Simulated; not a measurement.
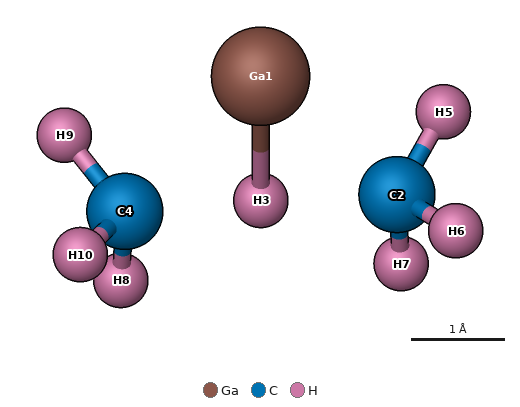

*The structure as given in the input (ball-and-stick view, seen at a tilt; atoms are numbered from 1 in the order of the input). Sticks mark near contacts.*

Bond lengths as drawn: C–H 1.09 to 1.10 Å and Ga–H 1.95 Å.

# Run report: C2H7Ga, geometry relaxation

- system: C2H7Ga
- method: RKS PBE0-D4/def2-SVP

The input holds or restrains some coordinates. Figures and captions count atoms from 1; the log counts them from 0 in places.

What the program printed:
```
Functional definition: PBE0
  name "PBE0"
  cite "Adamo & Barone, J. Chem. Phys. 110, 6158 (1999) doi:10.1063/1.478522"
  cite "Perdew, Burke & Ernzerhof, Phys. Rev. Lett. 77, 3865 (1996) doi:10.1103/PhysRevLett.77.3865"
  parent pbe
  parameter a = 0.25
  parameter kappa = 0.804
  parameter beta = 0.06672455060314922
  exchange = (1 - a)*pbe_x(kappa = kappa, mu = beta*pi^2/3) + a*exact_x
  correlation = pbe_c(beta = beta)
1047 factors; integrals over basis functions are off by at most 3.7e-4 eV
mean field evaluation 1: about -54537.0355 eV, gradient 5.9e1 eV
mean field evaluation 2: about -54518.6156 eV, gradient 8.9e1 eV
mean field evaluation 4: about -54545.8627 eV, gradient 2.9e0 eV
mean field evaluation 8: about -54545.8863 eV, gradient 2.7e-2 eV
mean field evaluation 16: about -54545.8863 eV, gradient 7.4e-5 eV
mean field -54545.88631593 eV, -2004.5243495808 hartree, gradient 7.4e-5 eV, S^2 0.000000; 0 other end points of the search recorded, 0 dependent functions left out
the calculation of the forces begins
reference -54545.88634186 eV, -2004.5243505338 hartree; 25, 25 occupied and 70, 70 virtual orbitals, 1047 factors
relax step   1: F+E_penalty+E_count = -54546.02598429 eV  Δ(F+E_penalty+E_count) = +0.000e0 eV  max|allowed force component| = 7.235e-1 eV/Å  Δτ_max = 0.0000 Å  (26 SCF iters, accepted)
  distance C 1 - H 2 held at 1.471875 Å   reaction = -1.5831e-1 eV/Å
  distance Ga 0 - C 1 held at 2.466562 Å   reaction = +7.6649e-1 eV/Å
  distance Ga 0 - H 2 held at 1.945125 Å   reaction = +2.0846e-1 eV/Å
these checks for a lower state are left out or cut short: starts, cluster_reference, orbital_swaps, neighbouring_geometries, increment
1047 factors; integrals over basis functions are off by at most 6.0e-4 eV
mean field -54545.98597292 eV, -2004.5280119077 hartree, gradient 2.5e-5 eV, S^2 0.000000; 0 other end points of the search recorded, 0 dependent functions left out
[... from here on the field's lines of each further geometry are left out, up to the last ...]
relax step   2: F+E_penalty+E_count = -54546.12155893 eV  Δ(F+E_penalty+E_count) = -9.557e-2 eV  max|allowed force component| = 3.051e-1 eV/Å  Δτ_max = 0.1938 Å  (27 SCF iters, accepted)
relax step   3: F+E_penalty+E_count = -54546.13695996 eV  Δ(F+E_penalty+E_count) = -1.540e-2 eV  max|allowed force component| = 1.497e-1 eV/Å  Δτ_max = 0.0781 Å  (24 SCF iters, accepted)
relax step   4: F+E_penalty+E_count = -54546.14246946 eV  Δ(F+E_penalty+E_count) = -5.510e-3 eV  max|allowed force component| = 1.611e-1 eV/Å  Δτ_max = 0.0268 Å  (26 SCF iters, accepted)
relax step   5: F+E_penalty+E_count = -54546.18183895 eV  Δ(F+E_penalty+E_count) = -3.937e-2 eV  max|allowed force component| = 3.199e-1 eV/Å  Δτ_max = 0.1937 Å  (29 SCF iters, accepted)
relax step   6: F+E_penalty+E_count = -54546.22530812 eV  Δ(F+E_penalty+E_count) = -4.347e-2 eV  max|allowed force component| = 4.017e-1 eV/Å  Δτ_max = 0.1908 Å  (29 SCF iters, accepted)
relax step   7: F+E_penalty+E_count = -54546.24445764 eV  Δ(F+E_penalty+E_count) = -1.915e-2 eV  max|allowed force component| = 4.420e-1 eV/Å  Δτ_max = 0.1958 Å  (29 SCF iters, accepted)
relax step   8: F+E_penalty+E_count = -54546.25922119 eV  Δ(F+E_penalty+E_count) = -1.476e-2 eV  max|allowed force component| = 1.452e-1 eV/Å  Δτ_max = 0.0477 Å  (27 SCF iters, accepted)
the calculation of the forces begins
reference -54546.13135678 eV, -2004.5333546660 hartree; 25, 25 occupied and 70, 70 virtual orbitals, 1047 factors
relax step   9: F+E_penalty+E_count = -54546.26135930 eV  Δ(F+E_penalty+E_count) = -2.138e-3 eV  max|allowed force component| = 1.089e-2 eV/Å  Δτ_max = 0.0166 Å  (26 SCF iters, accepted)
  distance C 1 - H 2 held at 1.471875 Å   reaction = +3.5565e0 eV/Å
  distance Ga 0 - C 1 held at 2.466562 Å   reaction = -8.4713e-1 eV/Å
  distance Ga 0 - H 2 held at 1.945125 Å   reaction = +1.0309e-1 eV/Å
```

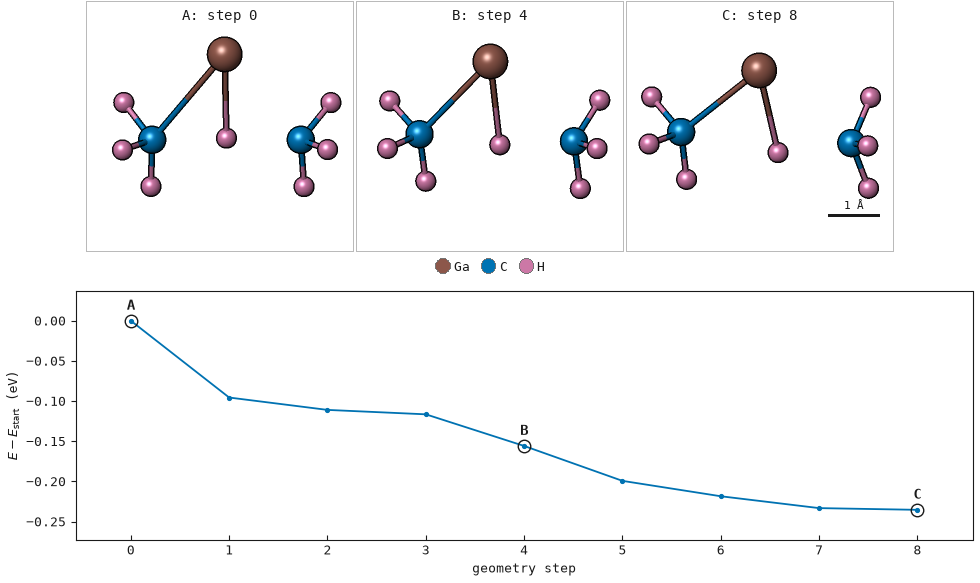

*Frames of the restrained relaxation (ball-and-stick view, seen at a tilt) above the curves, on which the letters mark them (the first geometry is step 0 here and step 1 in the log).*

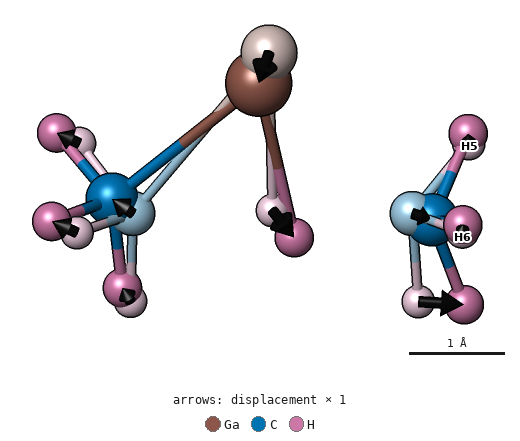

*Start (faint) and end (solid) with the displacements as black arrows, at true length (ball-and-stick view, seen at a tilt). The two geometries are laid on each other by the best rigid fit.*

The atom that moves furthest after the best rigid fit is H7 (0.49 Å). Largest moves by element: H 0.49 Å, Ga 0.38 Å, C 0.28 Å. Among the contacts that change: Ga1–C4 2.467 → 2.128 Å, C2–H7 1.092 → 1.101 Å, C4–H10 1.097 → 1.106 Å. Among the angles that change: H3–Ga1–C4 36.6° → 57.6°, Ga1–C4–H8 145.7° → 127.7°, Ga1–C4–H9 94.2° → 103.8°. Over 8 geometry steps the energy falls by 0.235 eV. Largest force component left free by the constraints: 0.72 eV/Å at the start, 0.011 eV/Å at the end. (Atoms are counted from 1 in the order of the input.)

```
1047 factors; integrals over basis functions are off by at most 4.1e-4 eV
mean field -54546.13132982 eV, -2004.5333536750 hartree, gradient 3.9e-5 eV, S^2 0.000000; 1 other end points of the search recorded, 0 dependent functions left out
the calculation of the forces begins
reference -54546.13135678 eV, -2004.5333546660 hartree; 25, 25 occupied and 70, 70 virtual orbitals, 1047 factors
Total energy: -54546.26138627 eV, -2004.5381331614 hartree
Atom 0 at     0.322753     0.262716     1.449190 Å, force    -0.076149    -0.405072     0.643008 eV/Å
Atom 1 at     0.504560     1.448654    -0.705904 Å, force    -1.221780    -2.849878    -0.139288 eV/Å
Atom 2 at    -0.028366     0.099412    -0.456999 Å, force     1.308309     3.273518    -0.495453 eV/Å
Atom 3 at    -0.536881    -1.486056     0.594983 Å, force    -0.003025    -0.009893    -0.000443 eV/Å
Atom 4 at    -0.079943     2.243352    -0.224897 Å, force     0.004484    -0.003293     0.000104 eV/Å
Atom 5 at     1.572534     1.542773    -0.470800 Å, force    -0.005821     0.003138     0.001222 eV/Å
Atom 6 at     0.355271     1.479145    -1.796675 Å, force    -0.001031    -0.000358    -0.005828 eV/Å
Atom 7 at    -0.768804    -1.674846    -0.467083 Å, force    -0.002198    -0.002136    -0.002880 eV/Å
Atom 8 at    -1.480429    -1.617856     1.155857 Å, force    -0.003686    -0.001298    -0.000028 eV/Å
Atom 9 at     0.139206    -2.297195     0.922429 Å, force     0.000897    -0.004728    -0.000415 eV/Å
Dipole moment:    -0.016852     0.059920    -0.286697 e Å
```

Trajectory as extended XYZ (Å, eV, eV/Å), 9 frames, from step=1 to step=9:
```
10
Properties=species:S:1:pos:R:3:forces:R:3 step=1 energy=-54546.02598
Ga    0.4344    0.4496    1.7602   -0.2557  -0.2601  -1.0230
C     0.4591    1.2857   -0.5602    0.1481   0.0799   0.8077
H    -0.0232   -0.0164   -0.0720   -0.0145  -0.0107  -0.0471
C    -0.5133   -1.3385    0.3501    0.2376   0.3087   0.7235
H    -0.0744    2.2130   -0.3173   -0.1059   0.2479   0.0536
H     1.5304    1.5217   -0.5512    0.2615   0.0916  -0.0001
H     0.2121    1.0655   -1.6008   -0.2270  -0.4377  -0.2724
H    -0.7959   -1.6343   -0.6624    0.0212   0.2445  -0.5051
H    -1.4221   -1.4437    0.9554   -0.2173  -0.0557   0.1601
H     0.1928   -2.1025    0.6983    0.1520  -0.2083   0.1029
10
Properties=species:S:1:pos:R:3:forces:R:3 step=2 energy=-54546.12156
Ga    0.4075    0.3862    1.7603   -0.1716  -0.1019  -0.9328
C     0.4705    1.3014   -0.5293   -0.1592  -0.3511  -0.0293
H    -0.0244   -0.0144   -0.0934    0.3181   0.5255   0.6452
C    -0.4963   -1.3196    0.4041   -0.0490  -0.0587  -0.1245
H    -0.0759    2.2497   -0.3672   -0.0356  -0.1854   0.0522
H     1.5452    1.5535   -0.6027   -0.0946  -0.1587   0.0597
H     0.1605    0.9196   -1.5304    0.1105   0.1925   0.1806
H    -0.7243   -1.4551   -0.6802    0.0351  -0.0374   0.3051
H    -1.4468   -1.4771    0.9484    0.0677   0.0690  -0.0855
H     0.1838   -2.1441    0.6905   -0.0216   0.1062  -0.0707
10
Properties=species:S:1:pos:R:3:forces:R:3 step=3 energy=-54546.13696
Ga    0.4040    0.3793    1.7401   -0.1836  -0.1214  -0.9358
C     0.4645    1.2947   -0.5495   -0.1357  -0.3765   0.1732
H    -0.0292   -0.0215   -0.1133    0.3605   0.6953   0.4968
C    -0.4962   -1.3181    0.4035   -0.0267  -0.1044   0.1127
H    -0.0830    2.2298   -0.3340   -0.0028  -0.0898  -0.0083
H     1.5431    1.5326   -0.5719   -0.0609  -0.0606  -0.0005
H     0.1792    0.9803   -1.5759    0.0432   0.0483   0.1497
H    -0.7357   -1.4919   -0.6650    0.0228   0.0211   0.0806
H    -1.4391   -1.4582    0.9610    0.0052  -0.0107  -0.0365
H     0.1926   -2.1270    0.7052   -0.0218  -0.0012  -0.0319
10
Properties=species:S:1:pos:R:3:forces:R:3 step=4 energy=-54546.14247
Ga    0.4008    0.3722    1.7273   -0.1847  -0.1381  -0.8882
C     0.4647    1.2983   -0.5579   -0.1969  -0.5499   0.2468
H    -0.0303   -0.0197   -0.1286    0.4385   0.8908   0.4641
C    -0.4958   -1.3206    0.4137   -0.0222  -0.1123   0.1611
H    -0.0860    2.2257   -0.3258   -0.0022  -0.0468  -0.0046
H     1.5436    1.5286   -0.5654   -0.0306  -0.0311  -0.0002
H     0.1867    1.0029   -1.5883    0.0162   0.0196   0.0528
H    -0.7334   -1.4940   -0.6524    0.0038   0.0137  -0.0182
H    -1.4411   -1.4614    0.9656   -0.0104  -0.0222  -0.0069
H     0.1907   -2.1317    0.7119   -0.0115  -0.0237  -0.0067
10
Properties=species:S:1:pos:R:3:forces:R:3 step=5 energy=-54546.18184
Ga    0.3806    0.3305    1.6374   -0.1592  -0.2390  -0.3875
C     0.4703    1.3318   -0.6150   -0.6572  -1.5725   0.2144
H    -0.0344    0.0026   -0.2344    0.9043   2.1186   0.0627
C    -0.4986   -1.3531    0.4883   -0.0471  -0.1897   0.2258
H    -0.1006    2.2124   -0.2735    0.0917  -0.0621  -0.0477
H     1.5533    1.5161   -0.5208   -0.0841   0.0291  -0.0043
H     0.2413    1.1633   -1.6821    0.0124   0.0426   0.0053
H    -0.7266   -1.5205   -0.5727   -0.0394   0.0242  -0.3199
H    -1.4589   -1.5013    1.0084   -0.0327  -0.0632   0.1283
H     0.1734   -2.1817    0.7644    0.0113  -0.0879   0.1229
10
Properties=species:S:1:pos:R:3:forces:R:3 step=6 energy=-54546.22531
Ga    0.3576    0.2970    1.5478   -0.1175  -0.3074   0.1106
C     0.4832    1.3821   -0.6637   -0.9512  -2.2138   0.1622
H    -0.0386    0.0445   -0.3397    1.1528   2.7805  -0.3137
C    -0.5131   -1.4063    0.5419   -0.0430  -0.1452   0.1110
H    -0.0881    2.2227   -0.2370    0.0603  -0.0677  -0.0612
H     1.5616    1.5236   -0.4894   -0.0772  -0.0055  -0.0160
H     0.2985    1.3328   -1.7485   -0.0078   0.0093  -0.0211
H    -0.7483   -1.6161   -0.5078   -0.0064   0.1318  -0.4017
H    -1.4715   -1.5511    1.0643   -0.0613  -0.0605   0.2229
H     0.1584   -2.2291    0.8322    0.0514  -0.1213   0.2070
10
Properties=species:S:1:pos:R:3:forces:R:3 step=7 energy=-54546.24446
Ga    0.3295    0.2538    1.4448   -0.0458  -0.3170   0.6452
C     0.5006    1.4468   -0.7072   -1.1572  -2.9067  -0.0331
H    -0.0368    0.0992   -0.4592    1.3047   3.2598  -0.5417
C    -0.5343   -1.4759    0.5934   -0.1712  -0.4420  -0.3260
H    -0.0540    2.2443   -0.2181   -0.2953   0.2145   0.1680
H     1.5595    1.5515   -0.4690    0.2908  -0.0827   0.0298
H     0.3599    1.5141   -1.7898   -0.0700  -0.0793  -0.2620
H    -0.7775   -1.7272   -0.4630    0.1136   0.2316   0.1747
H    -1.4864   -1.6145    1.1424    0.0814   0.0347   0.0735
H     0.1396   -2.2920    0.9259   -0.0510   0.0871   0.0715
10
Properties=species:S:1:pos:R:3:forces:R:3 step=8 energy=-54546.25922
Ga    0.3154    0.2617    1.4430   -0.0851  -0.4472   0.6522
C     0.5104    1.4592   -0.7045   -1.3012  -2.8955  -0.2029
H    -0.0298    0.1111   -0.4653    1.3440   3.2582  -0.4257
C    -0.5409   -1.5003    0.5976    0.0474   0.1452   0.0501
H    -0.0708    2.2572   -0.2253   -0.0078  -0.0162  -0.0051
H     1.5792    1.5523   -0.4759    0.0047  -0.0258   0.0028
H     0.3495    1.4721   -1.7941    0.0320   0.0671  -0.0100
H    -0.7670   -1.6807   -0.4651   -0.0259  -0.0434  -0.0406
H    -1.4835   -1.6263    1.1601   -0.0200  -0.0157  -0.0134
H     0.1374   -2.3062    0.9297    0.0120  -0.0268  -0.0076
10
Properties=species:S:1:pos:R:3:forces:R:3 step=9 energy=-54546.26136
Ga    0.3228    0.2627    1.4492   -0.0761  -0.4051   0.6430
C     0.5046    1.4487   -0.7059   -1.2218  -2.8499  -0.1393
H    -0.0284    0.0994   -0.4570    1.3083   3.2735  -0.4955
C    -0.5369   -1.4861    0.5950   -0.0030  -0.0099  -0.0004
H    -0.0799    2.2434   -0.2249    0.0045  -0.0033   0.0001
H     1.5725    1.5428   -0.4708   -0.0058   0.0031   0.0012
H     0.3553    1.4791   -1.7967   -0.0010  -0.0004  -0.0058
H    -0.7688   -1.6748   -0.4671   -0.0022  -0.0021  -0.0029
H    -1.4804   -1.6179    1.1559   -0.0037  -0.0013   0.0000
H     0.1392   -2.2972    0.9224    0.0009  -0.0047  -0.0004
```

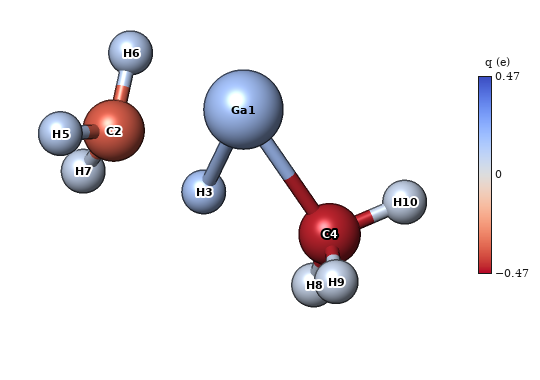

*Mulliken charges, as the colour of each atom (ball-and-stick view, seen at a tilt; atoms are numbered from 1 in the order of the input).*

By element: Ga +0.17, C −0.44 to −0.35 and H +0.06 to +0.15 e.

The run was set up as follows.

Input:
```yaml
crystal:
  periodic: [false, false, false]
  atoms:
    - {symbol: Ga, position_ang: [0.434400, 0.449600, 1.760200]}
    - {symbol: C, position_ang: [0.459100, 1.285700, -0.560200]}
    - {symbol: H, position_ang: [-0.023200, -0.016400, -0.072000]}
    - {symbol: C, position_ang: [-0.513300, -1.338500, 0.350100]}
    - {symbol: H, position_ang: [-0.074400, 2.213000, -0.317300]}
    - {symbol: H, position_ang: [1.530400, 1.521700, -0.551200]}
    - {symbol: H, position_ang: [0.212100, 1.065500, -1.600800]}
    - {symbol: H, position_ang: [-0.795900, -1.634300, -0.662400]}
    - {symbol: H, position_ang: [-1.422100, -1.443700, 0.955400]}
    - {symbol: H, position_ang: [0.192800, -2.102500, 0.698300]}
basis:
  gaussian: {orbitals: def2-SVP}
hamiltonian: {xc: pbe0, dispersion: d4}
relax: {f_tol: 0.04, max_steps: 150, escape_saddle: false, constraints: [{distance: [1, 2]}, {distance: [0, 1]}, {distance: [0, 2]}]}
```

Launch command:
```bash
dft run in.yaml --threads 4 --pin off --events-out ev --progress --plain --max-ram 9574MiB
```

Results in brief:

| quantity | value |
| --- | --- |
| outcome | converged under the restraints of the input |
| total energy | −54546.2614 eV |
| mean-field energy | −54546.1314 eV |
| dispersion energy | −0.1300 eV |
| SCF solution under orbital rotations | stable |
| largest force (length of the vector) at the end, held atoms and coordinates included | 3.560 eV/Å |
| dipole moment | 1.41 D |
| hardware | 4 threads of Arm Neoverse N1, 23 GiB of memory available, shared host |
| wall time | 20 s (CPU time 69 s) |
| peak memory | 0.2 GiB |
